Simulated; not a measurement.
# Relaxation around Pb on the Mg site in MgO

Pb on the Mg site in MgO, a crystal with space group Fm3̄m: charge state −1, in a supercell of 54 atoms whose total spin moment was set to 1 μB. The atoms were relaxed with r²SCAN.

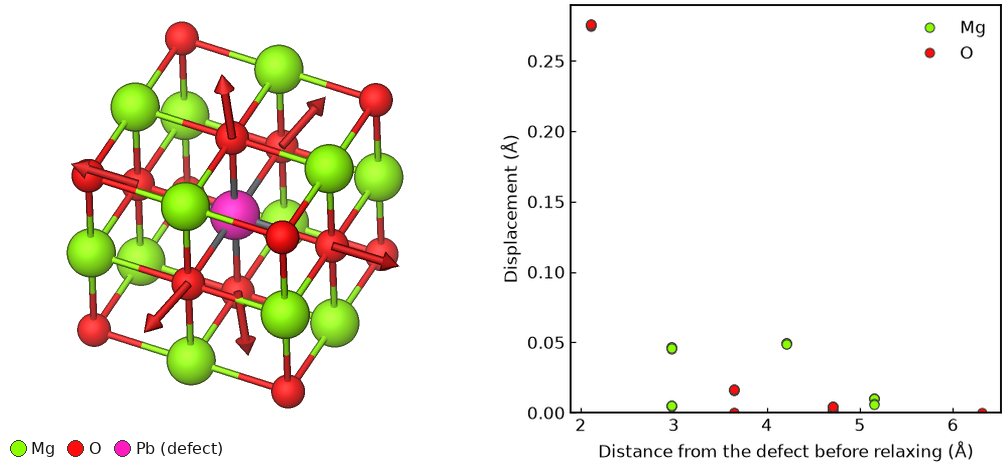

Left: the surroundings of the defect before relaxing, with arrows 5 times as long as the displacements. Right: how far each other atom moves.

The nearest neighbours of the Pb atom are six O. Their distance from it grows from 2.10 to 2.36 Å on average. The largest displacement of another atom is 0.28 Å; beyond 4.5 Å, half the shortest distance between a defect and its periodic image, no atom moves by more than 0.02 Å.

Run time: 4.7 min on 4 threads of Arm Neoverse V2, shared host (relaxation of atoms, r2SCAN, spin-polarised, Mg26PbO27, 54 atoms, charge -1, k-mesh 1×1×1, cutoff 500 eV).
